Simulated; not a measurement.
# Na on the Ba site in BaO: how the atoms around it move

Na on the Ba site in BaO, a crystal with space group Fm3̄m: charge state +1, in a supercell of 54 atoms whose total spin moment was set to 2 μB. The atoms were relaxed with r²SCAN.

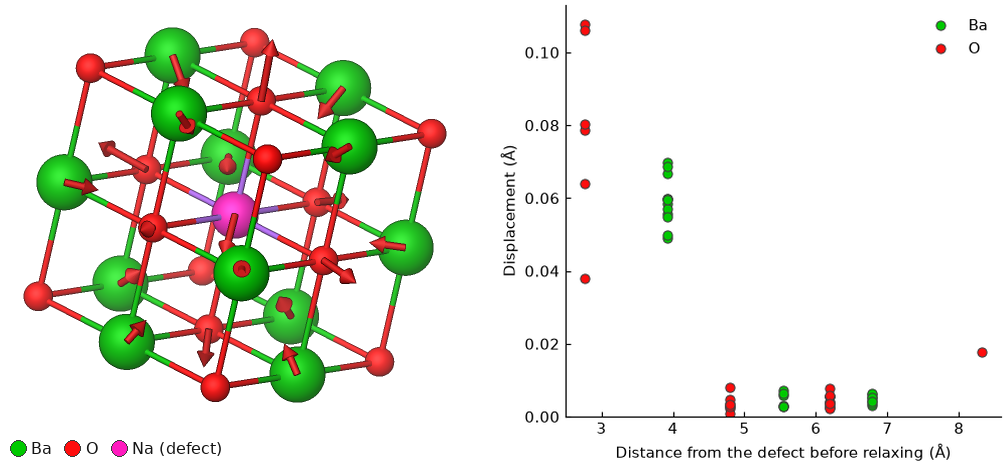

Left: the surroundings of the defect before relaxing, with arrows 14 times as long as the displacements. Right: how far each other atom moves.

The nearest neighbours of the Na atom are six O. Their distance from it grows from 2.77 to 2.85 Å on average. They don't all do so alike: afterwards they lie between 2.76 and 2.93 Å away. The largest displacement of another atom is 0.11 Å; beyond 5.9 Å, half the shortest distance between a defect and its periodic image, no atom moves by more than 0.02 Å.

Cost of the run (relaxation of atoms, r2SCAN, spin-polarised, Ba26NaO27, 54 atoms, charge +1, k-mesh 1×1×1, cutoff 500 eV): 14 min of wall time on 4 threads of Intel Xeon Platinum 8259CL at 2.50GHz (Skylake/Cascade Lake), shared host.
